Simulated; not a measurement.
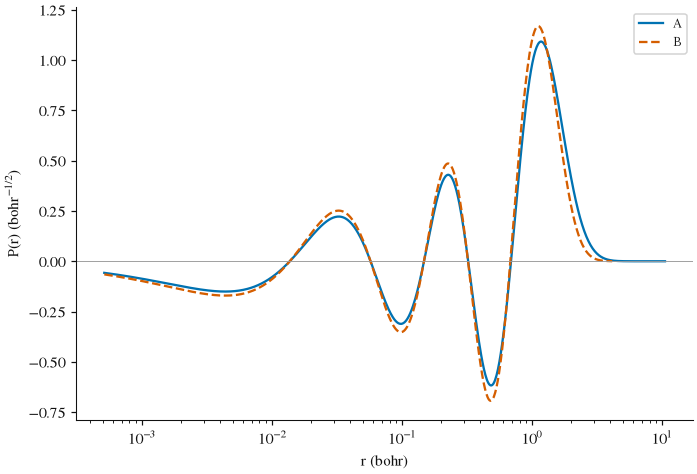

Two charge states of californium were computed: Cf¹³⁺ in [Xe] 4f14 5d10 5f4 6s2 6p1 (5f5/2: 4, 6p1/2: 1); Cf⁴⁺ in [Rn] 5f7 7p1 (5f5/2: 6, 5f7/2: 1, 7p1/2: 1). All numbers are computed, not measured: Dirac Kohn-Sham, PBE, spin-unpolarised, spherical densities, finite nucleus (the in-house radial solver).

The plot shows P(r) = r R(r) of the 6s orbital in both runs (large components where relativistic).

Question: Which curve belongs to which run?

Answer: A is Cf⁴⁺ in [Rn] 5f7 7p1 (5f5/2: 6, 5f7/2: 1, 7p1/2: 1) (⟨r⟩ = 1.26 bohr, eigenvalue −106.1 eV); B is Cf¹³⁺ in [Xe] 4f14 5d10 5f4 6s2 6p1 (5f5/2: 4, 6p1/2: 1) (⟨r⟩ = 1.15 bohr, eigenvalue −255.5 eV). Fewer electrons screen less, so the orbital shrinks.

Timing: of two timed runs behind this, the shorter took 0.24 s of wall time and the longer 0.27 s, on one thread (processor not recorded).
